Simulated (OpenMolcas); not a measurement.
**BH (charge −1): single-point calculation**

System: BH (borane(1)), charge −1, multiplicity 2.
Method: M06-L/def2-TZVPPD, UKS (OpenMolcas 26.06).

The geometry is that of the parent species in another charge or spin state.

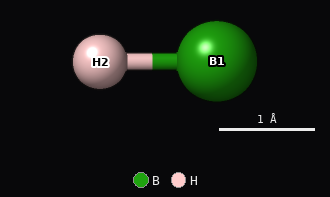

The structure (ball-and-stick view, seen on its broad side; atoms are numbered from 1 in the order of the input).

### Input
```
* BH Kohn-Sham DFT

&GATEWAY
 BasLib
 $CurrDir
 Coord
 2
 bohr
 B      0.00000000     0.00000000     0.00000000
 H      0.00000000     0.00000000     2.32889848
 Basis
 def2-TZVPPD
 Group
 NoSym

&SEWARD
 GridInput
 Grid=UltraFine
 End of Grid

&SCF
 UHF
 Charge
 -1
 Spin
 2
 KSDFT
 M06L
 Thresholds
 1e-10 1e-07 1e-07 1e-05
 PrOrbitals
 1 1
```

Run on 1 thread of Arm Neoverse V2, 128 GiB of memory available, shared host.

Launch command:
```bash
export MOLCAS_MEM=1860
pymolcas run.input > run.log
```

### What the program printed
```
--- Start Module: gateway ---

                                              &GATEWAY

                       available to each process: 1.9 GB of memory, 1 thread

 Basis Set     1 Label: B.DEF2-TZVPPD
 Basis set is read from library:.
 basistype.tbl is not found

 Basis Set     2 Label: H.DEF2-TZVPPD
 Basis set is read from library:.
 basistype.tbl is not found

++    Symmetry information:
      ---------------------

                    Character Table for C1

                             E
                    a        1  x, y, xy, Rz, z, xz, Ry, yz, Rx, I
--

++    Basis set information:
      ----------------------

      Basis set label: B.DEF2-TZVPPD.........

      Electronic valence basis set:
      ------------------
      Associated Effective Charge   5.000000 au
      Associated Actual Charge      5.000000 au
      Nuclear Model: Point charge

      Shell  nPrim  nBasis  Cartesian Spherical Contaminant
         s      12       6        X
         p       6       3        X
         d       3       3                 X
         f       1       1                 X

      Basis set label: H.DEF2-TZVPPD.........

      Electronic valence basis set:
      ------------------
      Associated Effective Charge   1.000000 au
      Associated Actual Charge      1.000000 au
      Nuclear Model: Point charge

      Shell  nPrim  nBasis  Cartesian Spherical Contaminant
         s       5       3        X
         p       3       3        X
         d       1       1                 X
--

++    Molecular structure info:
      -------------------------

                    ************************************************
                    **** Cartesian Coordinates / bohr, angstrom ****
                    ************************************************

     Center  Label                x              y              z                     x              y              z
        1      B1               0.000000       0.000000       0.000000              0.000000       0.000000       0.000000
        2      H2               0.000000       0.000000       2.328898              0.000000       0.000000       1.232400
--

            Nuclear Potential Energy              2.14693772 au

--- Stop Module: gateway /rc=_RC_ALL_IS_WELL_ ---

--- Start Module: seward ---

                                              &SEWARD

                       available to each process: 1.9 GB of memory, 1 thread

               SEWARD will generate:
                  Multipole Moment integrals up to order  2
                  Kinetic Energy integrals
                  Nuclear Attraction integrals (point charge)
                  One-Electron Hamiltonian integrals
                  Velocity integrals
                  Orbital angular momentum around (  0.0000   0.0000   0.1953 )
                  Velocity quadrupole around (  0.0000   0.0000   0.1953 )
                  Two-Electron Repulsion integrals

                   Integrals are discarded if absolute value <: 1.00E-14
                   Integral cutoff threshold is set to       <: 1.00E-16

            Nuclear Potential Energy              2.14693772 au

      Basis set specifications :
      Symmetry species         a
      Basis functions           54

--- Stop Module: seward /rc=_RC_ALL_IS_WELL_ ---

--- Start Module: scf ---

                                                &SCF

                       available to each process: 1.9 GB of memory, 1 thread

++    Input section:
      --------------

      Header of the integral files:

      Cartesian coordinates in angstrom:
      -----------------------------------------------------
      No.  Label        X            Y            Z
      -----------------------------------------------------
       1   B1         0.00000000   0.00000000   0.00000000
       2   H2         0.00000000   0.00000000   1.23240000
      -----------------------------------------------------
      Nuclear repulsion energy =    2.14693772
--

++    Orbital specifications:
      -----------------------

      Symmetry species               1
                                     a
      Frozen orbitals                0
      Start temperature = 0.500
      End temperature   = 0.010
      Temperature Factor= 0.460
      Deleted orbitals               0
      Total number of orbitals      54
      Number of basis functions     54
--

      Molecular charge                          -1.000

      Numerical integration parameters
      --------------------------------
      Radial quadrature type:                         MHL
      Size of radial grid:                            99
      Lebedev angular grid:                           41
      Angular grid pruned with the crowding factor:  1.00E+10
                                 and fading factor:  1.00E+01
      Screening threshold for integral computation:   1.00E-11
      Radial quadrature accuracy:                     1.00E-25
      Maximum batch size:                             128
      AO values are stored on disk
      The same grid will be used for all iterations.

      DFT functional specifications
      -----------------------------
      Using Libxc version: 6.2.2
      Please cite the following reference:
      S. Lehtola, C. Steigemann, M. J.T. Oliveira, and M. A.L. Marques.,  SoftwareX 7, 1–5 (2018) doi:10.1016/j.softx.2017.11.002

      * Minnesota M06-L exchange functional
      * Minnesota M06-L correlation functional
        - Y. Zhao and D. G. Truhlar.,  Theor. Chem. Acc. 120, 215 (2008) doi:10.1007/s00214-007-0310-x

++    Optimization specifications:
      ----------------------------

      SCF Algorithm: Conventional USCF
      D(i)-D(i-1) density differences are used
      Number of density matrices in core                 5
      Maximum number of NDDO SCF iterations            400
      Maximum number of HF SCF iterations              400
      Threshold for SCF energy change             1.00E-10
      Threshold for density matrix                1.00E-07
      Threshold for Fock matrix                   1.00E-07
      Threshold for linear dependence             1.00E-09
      Threshold at which DIIS is turned on        1.50E-01
      Maximum depth in the DIIS procedure                5
      Maximum depth in the BFGS Hessian update          30
      Threshold at which QNR/C2DIIS is turned on  7.50E-02
      Threshold for Norm(delta) (QNR/C2DIIS)      1.00E-05
      All orbitals punched on: UHFORB
--

      Input vectors read from INPORB
      Orbital file label: *Guess orbitals

++ Convergence information
                               UHF M06L       iterations: Energy and convergence statistics

Iter     Tot. M06L       One-elec.       Two-elec.     Energy      Max Dij or  Max Fij      DNorm      TNorm      AccCon     Time
         Energy          Energy          Energy        Change      Delta Norm                                                in Sec.
   1   -24.547861578   -43.980052755    17.285253454   0.00E+00    3.29E-01*   1.34E+00*    3.01E+00   3.05E+01   None         1.
   2   -23.669561346   -37.593918575    11.777419506   8.78E-01*   3.29E-01*   2.42E-14     7.63E+01   2.42E+01   EDIIS        1.
   3   -24.422170718   -39.048100799    12.478992358  -7.53E-01*   8.70E-02*   5.49E-02*    5.63E+01   2.54E+01   EDIIS        1.
   4   -25.177907980   -43.341256638    16.016410934  -7.56E-01*   1.31E-01*   7.35E-02*    1.32E+01   2.94E+01   EDIIS        1.
   5   -25.234877656   -42.646536429    15.264721050  -5.70E-02*   1.01E-01*   5.33E-02*    9.23E+00   2.87E+01   EDIIS        1.
   6   -25.255375652   -44.114256836    16.711943460  -2.05E-02*   2.31E-01*   5.11E-02*    1.49E+01   3.01E+01   EDIIS        1.
   7   -25.265454087   -42.800953724    15.388561914  -1.01E-02*   5.12E-02*   4.16E-02*    2.76E+00   2.89E+01   EDIIS        1.
   8   -25.280491594   -43.522416870    16.094987553  -1.50E-02*   8.60E-02*   3.62E-02*    1.06E+00   2.95E+01   EDIIS        1.
   9   -25.279740782   -43.184119527    15.757441021   7.51E-04*   1.48E-02*   1.58E-02*    2.65E-01   2.92E+01   EDIIS        1.
  10   -25.281643473   -43.365464739    15.936883543  -1.90E-03*   6.47E-03*   6.49E-03*    9.02E-02   2.94E+01   EDIIS        1.
  11   -25.281638832   -43.397311728    15.968735172   4.64E-06*   3.07E-03*   2.14E-03*    3.40E-02   2.94E+01   EDIIS        1.
  12   -25.281659651   -43.376912883    15.948315510  -2.08E-05*   5.05E-04*   5.36E-04*    1.87E-02   2.94E+01   EDIIS        1.
  13   -25.281659823   -43.378492664    15.949895118  -1.72E-07*   5.65E-04*   1.80E-04*    5.61E-03   2.94E+01   EDIIS        1.
  14   -25.281667124   -43.376404079    15.947799232  -7.30E-06*   1.26E-03*   5.68E-04*    2.30E-02   2.94E+01   EDIIS        1.
  15   -25.288785129   -43.396422664    15.960699812  -7.12E-03*   3.17E-02*   2.07E-02*    6.78E-01   2.94E+01   EDIIS        1.
  16   -25.289996892   -43.407986559    15.971051944  -1.21E-03*   6.27E-03*   3.77E-03*    1.48E-01   2.94E+01   EDIIS        1.

       Fermi aufbau procedure completed!
      nOcc(alpha)=    4
      nOcc(beta) =    3

  17   -25.290046912   -43.398109974    15.961125339  -5.00E-05*   4.37E-03*   7.63E-04*    4.50E-02   2.94E+01   c2DIIS       1.
  18   -25.290048115   -43.412946948    15.975961109  -1.20E-06*   1.07E-02*   5.36E-04*    1.29E-02   2.94E+01   QNRc2DIIS    1.
  19   -25.290045179   -43.392045842    15.955062940   2.94E-06*   6.27E-03*   8.11E-04*    2.00E-02   2.94E+01   QNRc2DIIS    1.
  20   -25.290051721   -43.404030156    15.967040712  -6.54E-06*   2.97E-04*   2.38E-05*    1.05E-02   2.94E+01   QNRc2DIIS    1.
  21   -25.290051727   -43.404180412    15.967190962  -5.63E-09*   1.35E-04*   1.12E-05*    1.08E-03   2.94E+01   QNRc2DIIS    1.
  22   -25.290051729   -43.404118719    15.967129267  -2.01E-09*   1.50E-05*   2.65E-06*    5.40E-04   2.94E+01   QNRc2DIIS    1.
  23   -25.290051729   -43.404121563    15.967132111  -2.08E-11    4.49E-06    1.03E-06*    6.76E-05   2.94E+01   QNRc2DIIS    1.
  24   -25.290051729   -43.404120648    15.967131196  -2.64E-12    2.59E-06    3.07E-07*    1.32E-05   2.94E+01   QNRc2DIIS    1.
  25   -25.290051729   -43.404120719    15.967131267  -4.33E-13    4.54E-07    3.57E-08     5.27E-06   2.94E+01   QNRc2DIIS    1.

       Convergence after  25 Iterations
--

 *****************************************************************************************************************************
 *                                             SCF/KS-DFT Program, Final results                                             *
 *                                                       Final Results                                                       *
 *****************************************************************************************************************************

::    Total KS-DFT energy                             -25.2900517288
      One-electron energy                             -43.4041207191
      Two-electron energy                              15.9671312671
      Nuclear repulsion energy                          2.1469377231
      Kinetic energy (interpolated)                    25.2030694955
      Virial theorem                                    1.0034512555
      Total spin, S(S+1)                                0.7594874420
      Total spin, S                                     0.5047325226
      Max non-diagonal density matrix element           0.0000004300
      Max non-diagonal Fock matrix element              0.0000000205

      All orbitals with orbital energies smaller than  E(LUMO)+0.5 are printed

++    Molecular orbitals:
      -------------------

      Title: UKS-DFT orbitals (alpha)

      Molecular orbitals for symmetry species 1: a

          Orbital            1         2         3         4         5         6         7         8         9        10
          Energy           -6.4260   -0.1896    0.0389    0.1029    0.1409    0.1658    0.2685    0.2769    0.2878    0.2910
          Occ. No.          1.0000    1.0000    1.0000    1.0000    0.0000    0.0000    0.0000    0.0000    0.0000    0.0000

          Orbital           11        12        13        14        15        16        17        18        19
          Energy            0.2941    0.2964    0.3209    0.3509    0.3601    0.4280    0.4692    0.4809    0.5393
          Occ. No.          0.0000    0.0000    0.0000    0.0000    0.0000    0.0000    0.0000    0.0000    0.0000

--

      All orbitals with orbital energies smaller than  E(LUMO)+0.5 are printed

++    Molecular orbitals:
      -------------------

      Title: UKS-DFT orbitals (beta)

      Molecular orbitals for symmetry species 1: a

          Orbital            1         2         3         4         5         6         7         8         9        10
          Energy           -6.4166   -0.1589    0.0575    0.1459    0.1529    0.1652    0.2537    0.2684    0.2693    0.2753
          Occ. No.          1.0000    1.0000    1.0000    0.0000    0.0000    0.0000    0.0000    0.0000    0.0000    0.0000

          Orbital           11        12        13        14        15        16        17        18        19
          Energy            0.2800    0.2894    0.3480    0.3518    0.3725    0.4137    0.4699    0.4714    0.5309
          Occ. No.          0.0000    0.0000    0.0000    0.0000    0.0000    0.0000    0.0000    0.0000    0.0000

--

++    Molecular charges:
      ------------------

      Mulliken charges per centre and basis function type
      ---------------------------------------------------

                            B1                      H2
                     alpha        beta       alpha        beta
      1s           1.7621      1.7631      0.5619      0.5907
      2px          0.0000      0.0000     -0.0000      0.0000
      2pz          0.6044      0.5750      0.0502      0.0487
      2py          1.0220      0.0000     -0.0260     -0.0000
      3d2+         0.0007      0.0007     -0.0000      0.0000
      3d1+         0.0000      0.0000      0.0000      0.0000
      3d0          0.0198      0.0205      0.0001     -0.0001
      3d1-         0.0036      0.0000      0.0004      0.0000
      3d2-         0.0000      0.0000     -0.0000      0.0000
      4f3+         0.0000      0.0000      0.0000      0.0000
      4f2+         0.0000      0.0000      0.0000      0.0000
      4f1+        -0.0000      0.0000      0.0000      0.0000
      4f0          0.0008      0.0014      0.0000      0.0000
      4f1-        -0.0000      0.0000      0.0000      0.0000
      4f2-         0.0000      0.0000      0.0000      0.0000
      4f3-         0.0000      0.0000      0.0000      0.0000
      Total        3.4134      2.3607      0.5866      0.6393
      Total              5.7741                  1.2259

      Charge           -0.7741                 -0.2259

      Total electronic charge=    7.000000

      Total            charge=   -1.000000
--

++    Molecular orbitals:
      -------------------

      Title: Natural orbitals

      Molecular orbitals for symmetry species 1: a

          Orbital            1         2         3         4         5         6         7         8         9        10
          Energy           -6.4151   -0.0848   -0.0461    0.1377    0.4467    0.5684    2.0485    0.1446    0.2945    0.4892
          Occ. No.          2.0000    1.9991    1.9962    1.0000    0.0038    0.0009    0.0000    0.0000    0.0000    0.0000

          Orbital           11        12        13        14        15        16        17        18        19        20
          Energy            0.3764    0.2785    0.2836    0.2872    0.3177    0.3318    0.3495    0.5353    0.7030    0.4672
          Occ. No.          0.0000    0.0000    0.0000    0.0000    0.0000    0.0000    0.0000    0.0000    0.0000    0.0000

          Orbital           21        22        23        24        25        26        27        28        29        30
          Energy            0.4760    0.7856    0.9331    0.7720    0.7943    0.7832    2.0619    1.1882    1.5971    1.1877
          Occ. No.          0.0000    0.0000    0.0000    0.0000    0.0000    0.0000    0.0000    0.0000    0.0000    0.0000

          Orbital           31        32        33        34        35        36        37        38        39        40
          Energy            1.9837    2.1671    1.2992    1.3070    1.9613    2.0366    8.4833    2.0570    2.0639    2.1977
          Occ. No.          0.0000    0.0000    0.0000    0.0000    0.0000    0.0000    0.0000    0.0000    0.0000    0.0000

          Orbital           41        42        43        44        45        46        47        48        49        50
          Energy            8.7613    3.1187    2.1758    2.1937    3.7711    2.3532    2.3734    3.8460    4.3099    4.5965
          Occ. No.          0.0000    0.0000    0.0000    0.0000    0.0000    0.0000    0.0000    0.0000    0.0000    0.0000

          Orbital           51        52
          Energy            4.3002    4.5840
          Occ. No.          0.0000    0.0000

--

++    Molecular properties:
      ---------------------

      Charge (e):
                      =   -1.0000
      Dipole Moment (debye):
      Origin of the operator (angstrom)=    0.0000    0.0000    0.1034
                   X=  1.4353E-15               Y= -1.1511E-15               Z=  2.1011E+00           Total=  2.1011E+00
      Center of Charge (angstrom)
                     X=   -0.00000000               Y=    0.00000000               Z=   -0.33408908
      Quadrupole Moment (debye*angstrom):
      Origin of the operator (angstrom)=    0.0000    0.0000    0.1034
                  XX= -1.1546E+01              XY= -3.6832E-03              XZ= -1.4037E-15              YY= -1.7193E+01
                  YZ= -5.6621E-15              ZZ= -1.6640E+01
      In traceless form (debye*angstrom)
                  XX=  5.3702E+00              XY= -5.5248E-03              XZ= -2.1056E-15              YY= -3.0998E+00
                  YZ= -8.4931E-15              ZZ= -2.2704E+00
--

--- Stop Module: scf /rc=_RC_ALL_IS_WELL_ ---
--- Module scf spent 20 seconds ---

.##################.
.# Happy landing! #.
.##################.

    Timing: Wall=21.52 User=20.21 System=1.25
```

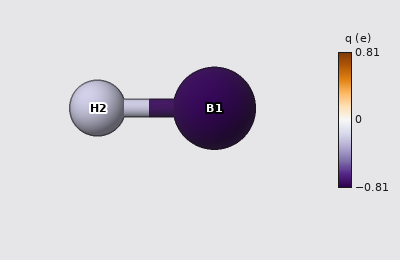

Mulliken charges, as the colour of each atom (ball-and-stick view, seen at a tilt; atoms are numbered from 1 in the order of the input). By element: B −0.77 and H −0.23 e.

### Key numbers

- outcome: converged
- total energy: −25.290052 hartree
- basis functions: 54
- ⟨S²⟩: 0.759
- wall time: 22 s
- peak memory: 0.39 GiB
